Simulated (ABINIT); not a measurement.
**C: geometry relaxation (part 1 of 3)**

System: C (4 atoms in the cell).
Method: Kohn-Sham DFT of a periodic cell, PBE, PseudoDojo NC SR PBE v0.4.1 standard, no spin polarisation (ABINIT 10.8.3).

The structure derives from an entry of the Crystallography Open Database.

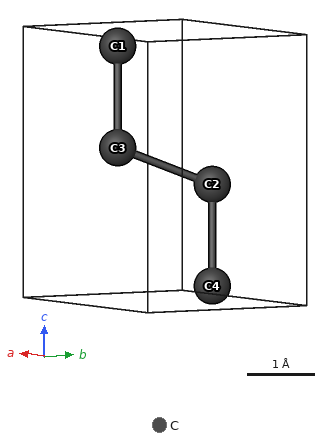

*The input geometry (ball-and-stick view of the cell of the calculation, seen at an oblique angle; atoms are numbered from 1 in the order of the input). An atom can appear more than once, as a periodic image.*

Near neighbours in the periodic cell (some may lie outside the picture): C has 4 C at 1.54 Å.

Input file
```
# Pseudopotentials
pp_dirpath "./"
pseudos "C.upf"

# Structure
acell 4.7660782589 4.7660782589 7.7830260169
rprim
     1.0000000000     0.0000000000     0.0000000000
    -0.5000000000     0.8660254038     0.0000000000
     0.0000000000     0.0000000000     1.0000000000
ntypat 1
znucl 6
natom 4
typat 1 1 1 1
chkprim 0
chksymtnons 0
tolsym 1.0e-6
xred
            2/3            1/3   0.9375000000
            1/3            2/3   0.4375000000
            2/3            1/3   0.5625000000
            1/3            2/3   0.0625000000

# Plane-wave basis
ecut 41.0
ecutsm 0.5

# k points
kptopt 1
ngkpt 9 9 5
nshiftk 1
shiftk 0.0 0.0 0.0

# Exchange and correlation
ixc 11

# Bands and occupations
nband 12
occopt 3
tsmear 0.00183747

# SCF cycle
nstep 80
tolvrs 1.0e-12

# Output
iomode 3
prteig 0
prtebands 0
prtwf 0
prtden 0

# Relaxation
ionmov 2
optcell 2
ntime 50
tolmxf 2.0e-5
dilatmx 1.08
```

Hardware: 4 threads of Intel Xeon (Granite Rapids), 32 GiB of memory available, shared host.

Run as:
```bash
mpirun --bind-to none -np 4 abinit run.abi > log 2>&1
```

The program's output
```
.Version 10.8.3 of ABINIT
 Symmetries : space group P6_3/m m c (#194); Bravais hP (primitive hexag.)
================================================================================
 Values of the parameters that define the memory need of the present run
     intxc =       0    ionmov =       2      iscf =       7    lmnmax =       4
     lnmax =       4     mgfft =      50  mpssoang =       2    mqgrid =    3001
     natom =       4  nloc_mem =       1    nspden =       1   nspinor =       1
    nsppol =       1      nsym =      24    n1xccc =    2501    ntypat =       1
    occopt =       3   xclevel =       2
       mpw =        2448          nfft =       45000          nkpt =          36
================================================================================
================================================================================

--------------------------------------------------------------------------------
------------- Echo of variables that govern the present computation ------------
--------------------------------------------------------------------------------
 -outvars: echo values of preprocessed input variables --------
            acell      4.7660782589E+00  4.7660782589E+00  7.7830260169E+00 Bohr
              amu      1.20110000E+01
          chkprim           0
      chksymtnons           0
          dilatmx      1.08000000E+00
             ecut      4.10000000E+01 Hartree
           ecutsm      5.00000000E-01 Hartree
           ionmov           2
              ixc          11
         kptrlatt        9    0    0      0    9    0      0    0    5
          kptrlen      3.89151301E+01
            natom           4
            nband          12
            ngfft          30      30      50
             nkpt          36
            nstep          80
             nsym          24
            ntime          50
           ntypat           1
           occopt           3
          optcell           2
           prtden           0
        prtebands           0
           prteig           0
            prtwf           0
            rprim      1.0000000000E+00  0.0000000000E+00  0.0000000000E+00
                      -5.0000000000E-01  8.6602540380E-01  0.0000000000E+00
                       0.0000000000E+00  0.0000000000E+00  1.0000000000E+00
          spgroup         194
           tolmxf      2.00000000E-05
           tolsym      1.00000000E-06
           tolvrs      1.00000000E-12
           tsmear      1.83747000E-03 Hartree
            typat      1  1  1  1
           xangst      1.2610499991E+00  7.2806755648E-01  3.8611874974E+00
                      -4.6668224808E-17  1.4561351130E+00  1.8018874988E+00
                       1.2610499991E+00  7.2806755648E-01  2.3167124984E+00
                      -4.6668224808E-17  1.4561351130E+00  2.5741249983E-01
            xcart      2.3830391295E+00  1.3758482829E+00  7.2965868908E+00
                      -8.8190163670E-17  2.7516965658E+00  3.4050738824E+00
                       2.3830391295E+00  1.3758482829E+00  4.3779521345E+00
                      -8.8190163670E-17  2.7516965658E+00  4.8643912606E-01
             xred      6.6666666667E-01  3.3333333333E-01  9.3750000000E-01
                       3.3333333333E-01  6.6666666667E-01  4.3750000000E-01
                       6.6666666667E-01  3.3333333333E-01  5.6250000000E-01
                       3.3333333333E-01  6.6666666667E-01  6.2500000000E-02
            znucl        6.00000

================================================================================

 chkinp: Checking input parameters for consistency.

================================================================================
== DATASET  1 ==================================================================

--- !DatasetInfo
iteration_state: {dtset: 1, }
dimensions: {natom: 4, nkpt: 36, mband: 12, nsppol: 1, nspinor: 1, nspden: 1, mpw: 2448, }
cutoff_energies: {ecut:  41.0, pawecutdg:  -1.0, }
electrons: {nelect:   1.60000000E+01, charge:   0.00000000E+00, occopt:   3.00000000E+00, tsmear:   1.83747000E-03, }
meta: {optdriver: 0, ionmov: 2, optcell: 2, iscf: 7, paral_kgb: 0, }
...

 Exchange-correlation functional for the present dataset will be:
  GGA: Perdew-Burke-Ernzerhof functional - ixc=11
  J.P.Perdew, K.Burke, M.Ernzerhof, PRL 77, 3865 (1996)

 Real(R)+Recip(G) space primitive vectors, cartesian coordinates (Bohr,Bohr^-1):
 R(1)=  4.7660783  0.0000000  0.0000000  G(1)=  0.2098161  0.1211374  0.0000000
 R(2)= -2.3830391  4.1275448  0.0000000  G(2)=  0.0000000  0.2422748  0.0000000
 R(3)=  0.0000000  0.0000000  7.7830260  G(3)=  0.0000000  0.0000000  0.1284847
 Unit cell volume ucvol=  1.5310926E+02 bohr^3
 Angles (23,13,12)=  9.00000000E+01  9.00000000E+01  1.20000000E+02 degrees

 getcut: wavevector=  0.0000  0.0000  0.0000  ngfft=  30  30  50
         ecut(hartree)=     47.822   => boxcut(ratio)=   2.02349

--- Pseudopotential description ------------------------------------------------
- pspini: atom type   1  psp file is ./C.upf
   6.00000   4.00000  171031                  znucl, zion, pspdat
12 -101130 1 -1 1248                          pspcod,pspxc,lmax,lloc,mmax
     nproj     2     2

   2.76061875E+02                                ecore*ucvol(ha*bohr**3)
--------------------------------------------------------------------------------

================================================================================

=== [ionmov= 2] Broyden-Fletcher-Goldfarb-Shanno method (forces)
================================================================================

--- Iteration: ( 1/50) Internal Cycle: (1/1)
--------------------------------------------------------------------------------

---SELF-CONSISTENT-FIELD CONVERGENCE--------------------------------------------

--- !BeginCycle
iteration_state: {dtset: 1, itime: 1, icycle: 1, }
solver: {iscf: 7, nstep: 80, nline: 4, wfoptalg: 0, }
tolerances: {tolvrs: 1.00E-12, }
...

     iter   Etot(hartree)      deltaE(h)  residm     vres2
 ETOT  1  -24.041801181192    -2.404E+01 9.859E-02 8.157E+01
 ETOT  2  -24.070730858332    -2.893E-02 7.101E-03 3.374E-01
 ETOT  3  -24.070761044128    -3.019E-05 1.038E-02 1.133E-02
 ETOT  4  -24.070761812325    -7.682E-07 3.425E-03 2.337E-04
 ETOT  5  -24.070761823906    -1.158E-08 3.814E-03 5.426E-07
 ETOT  6  -24.070761823941    -3.481E-11 8.135E-04 2.600E-09
 ETOT  7  -24.070761823941     4.974E-14 3.729E-04 1.924E-11
 ETOT  8  -24.070761823941    -2.487E-14 2.970E-04 1.534E-13

 At SCF step    8       vres2   =  1.53E-13 < tolvrs=  1.00E-12 =>converged.

 Cartesian components of stress tensor (hartree/bohr^3)
  sigma(1 1)=  1.61176708E-04  sigma(3 2)=  0.00000000E+00
  sigma(2 2)=  1.61176708E-04  sigma(3 1)=  0.00000000E+00
  sigma(3 3)= -6.83491278E-04  sigma(2 1)=  0.00000000E+00

--- !ResultsGS
iteration_state: {dtset: 1, itime: 1, icycle: 1, }
comment   : Summary of ground state results
lattice_vectors:
- [  4.7660783,   0.0000000,   0.0000000, ]
- [ -2.3830391,   4.1275448,   0.0000000, ]
- [  0.0000000,   0.0000000,   7.7830260, ]
lattice_lengths: [   4.76608,    4.76608,    7.78303, ]
lattice_angles: [ 90.000,  90.000, 120.000, ] # degrees, (23, 13, 12)
lattice_volume:   1.5310926E+02
convergence: {deltae: -2.487E-14, res2:  1.534E-13, residm:  2.970E-04, diffor: null, }
etotal    :  -2.40707618E+01
entropy   :   0.00000000E+00
fermie    :   4.67812298E-01
cartesian_stress_tensor: # hartree/bohr^3
- [  1.61176708E-04,   0.00000000E+00,   0.00000000E+00, ]
- [  0.00000000E+00,   1.61176708E-04,   0.00000000E+00, ]
- [  0.00000000E+00,   0.00000000E+00,  -6.83491278E-04, ]
pressure_GPa:   3.5417E+00
xred      :
- [  6.6667E-01,   3.3333E-01,   9.3750E-01,  C]
- [  3.3333E-01,   6.6667E-01,   4.3750E-01,  C]
- [  6.6667E-01,   3.3333E-01,   5.6250E-01,  C]
- [  3.3333E-01,   6.6667E-01,   6.2500E-02,  C]
cartesian_forces: # hartree/bohr
- [  1.69488104E-28,   1.63090004E-28,  -8.27590685E-04, ]
- [  1.69488104E-28,   2.93562007E-28,  -8.27590685E-04, ]
- [ -1.69488104E-28,  -1.63090004E-28,   8.27590685E-04, ]
- [ -1.69488104E-28,  -2.93562007E-28,   8.27590685E-04, ]
force_length_stats: {min:   8.27590685E-04, max:   8.27590685E-04, mean:   8.27590685E-04, }
...

 Integrated electronic density in atomic spheres:
 ------------------------------------------------
 Atom  Sphere_radius  Integrated_density
    1        2.00000          4.71078110
    2        2.00000          4.71078110
    3        2.00000          4.71078110
    4        2.00000          4.71078110

---OUTPUT-----------------------------------------------------------------------

 Cartesian coordinates (xcart) [bohr]
  2.38303912945000E+00  1.37584828290209E+00  7.29658689084375E+00
 -8.81901636699360E-17  2.75169656580418E+00  3.40507388239375E+00
  2.38303912945000E+00  1.37584828290209E+00  4.37795213450625E+00
 -8.81901636699360E-17  2.75169656580418E+00  4.86439126056250E-01
 Reduced coordinates (xred)
  6.66666666666667E-01  3.33333333333333E-01  9.37500000000000E-01
  3.33333333333333E-01  6.66666666666667E-01  4.37500000000000E-01
  6.66666666666667E-01  3.33333333333333E-01  5.62500000000000E-01
  3.33333333333333E-01  6.66666666666667E-01  6.25000000000000E-02
 Cartesian forces (fcart) [Ha/bohr]; max,rms= 8.27591E-04 4.77810E-04 (free atoms)
  1.69488103859367E-28  1.63090003976478E-28 -8.27590685115501E-04
  1.69488103859367E-28  2.93562007157660E-28 -8.27590685115501E-04
 -1.69488103859367E-28 -1.63090003976478E-28  8.27590685115501E-04
 -1.69488103859367E-28 -2.93562007157660E-28  8.27590685115501E-04
 Gradient of E wrt nuclear positions in reduced coordinates (gred)
 -8.07793566946316E-28 -2.69264522315439E-28  6.44115983359804E-03
 -8.07793566946316E-28 -8.07793566946316E-28  6.44115983359804E-03
  8.07793566946316E-28  2.69264522315439E-28 -6.44115983359804E-03
  8.07793566946316E-28  8.07793566946316E-28 -6.44115983359804E-03
 Scale of Primitive Cell (acell) [bohr]
  4.76607825890000E+00  4.76607825890000E+00  7.78302601690000E+00
 Real space primitive translations (rprimd) [bohr]
  4.76607825890000E+00  0.00000000000000E+00  0.00000000000000E+00
 -2.38303912945000E+00  4.12754484870627E+00  0.00000000000000E+00
  0.00000000000000E+00  0.00000000000000E+00  7.78302601690000E+00
 Unitary Cell Volume (ucvol) [Bohr^3]=  1.53109258154902E+02
 Angles (23,13,12)= [degrees]
  9.00000000000000E+01  9.00000000000000E+01  1.19999999999554E+02
 Lengths [Bohr]
  4.76607825890000E+00  4.76607825896423E+00  7.78302601690000E+00
 Stress tensor in cartesian coordinates (strten) [Ha/bohr^3]
  1.61176708120069E-04  0.00000000000000E+00  0.00000000000000E+00
  0.00000000000000E+00  1.61176707691070E-04  0.00000000000000E+00
  0.00000000000000E+00  0.00000000000000E+00 -6.83491278057918E-04
 Total energy (etotal) [Ha]= -2.40707618239410E+01

--- Iteration: ( 2/50) Internal Cycle: (1/1)
--------------------------------------------------------------------------------

---SELF-CONSISTENT-FIELD CONVERGENCE--------------------------------------------

--- !BeginCycle
iteration_state: {dtset: 1, itime: 2, icycle: 1, }
solver: {iscf: 7, nstep: 80, nline: 4, wfoptalg: 0, }
tolerances: {tolvrs: 1.00E-12, }
...

     iter   Etot(hartree)      deltaE(h)  residm     vres2
 ETOT  1  -24.071222695622    -2.407E+01 4.178E+03 2.537E+00
 ETOT  2  -24.071541199377    -3.185E-04 3.297E-01 2.070E-02
 ETOT  3  -24.071543136211    -1.937E-06 1.506E+00 9.046E-04
 ETOT  4  -24.071543194065    -5.785E-08 6.168E-03 7.720E-06
 ETOT  5  -24.071543194436    -3.708E-10 1.800E-03 3.452E-08
 ETOT  6  -24.071543194437    -1.663E-12 3.836E-04 4.506E-10
 ETOT  7  -24.071543194437    -2.487E-14 1.661E-04 3.430E-12
 ETOT  8  -24.071543194437    -9.592E-14 1.476E-04 2.556E-14

 At SCF step    8       vres2   =  2.56E-14 < tolvrs=  1.00E-12 =>converged.

 Cartesian components of stress tensor (hartree/bohr^3)
  sigma(1 1)= -4.11029089E-05  sigma(3 2)=  0.00000000E+00
  sigma(2 2)= -4.11029093E-05  sigma(3 1)=  0.00000000E+00
  sigma(3 3)=  2.24309280E-04  sigma(2 1)=  0.00000000E+00

--- !ResultsGS
iteration_state: {dtset: 1, itime: 2, icycle: 1, }
comment   : Summary of ground state results
lattice_vectors:
- [  4.7430328,   0.0000000,   0.0000000, ]
- [ -2.3715164,   4.1075869,   0.0000000, ]
- [  0.0000000,   0.0000000,   7.9426149, ]
lattice_lengths: [   4.74303,    4.74303,    7.94261, ]
lattice_angles: [ 90.000,  90.000, 120.000, ] # degrees, (23, 13, 12)
lattice_volume:   1.5474136E+02
convergence: {deltae: -9.592E-14, res2:  2.556E-14, residm:  1.476E-04, diffor: null, }
etotal    :  -2.40715432E+01
entropy   :   0.00000000E+00
fermie    :   4.28785732E-01
cartesian_stress_tensor: # hartree/bohr^3
- [ -4.11029089E-05,   0.00000000E+00,   0.00000000E+00, ]
- [  0.00000000E+00,  -4.11029093E-05,   0.00000000E+00, ]
- [  0.00000000E+00,   0.00000000E+00,   2.24309280E-04, ]
pressure_GPa:  -1.3936E+00
xred      :
- [  6.6667E-01,   3.3333E-01,   9.3739E-01,  C]
- [  3.3333E-01,   6.6667E-01,   4.3739E-01,  C]
- [  6.6667E-01,   3.3333E-01,   5.6261E-01,  C]
- [  3.3333E-01,   6.6667E-01,   6.2606E-02,  C]
cartesian_forces: # hartree/bohr
- [ -2.55467418E-28,  -2.13047152E-28,  -6.68588356E-04, ]
- [  8.51558059E-29,   2.45823637E-28,  -6.68588356E-04, ]
- [  3.12237955E-28,  -1.47494182E-28,   6.68588356E-04, ]
- [ -1.41926343E-28,   1.14717697E-28,   6.68588356E-04, ]
force_length_stats: {min:   6.68588356E-04, max:   6.68588356E-04, mean:   6.68588356E-04, }
...

 Integrated electronic density in atomic spheres:
 ------------------------------------------------
 Atom  Sphere_radius  Integrated_density
    1        2.00000          4.67300207
    2        2.00000          4.67300207
    3        2.00000          4.67300207
    4        2.00000          4.67300207

---OUTPUT-----------------------------------------------------------------------
```
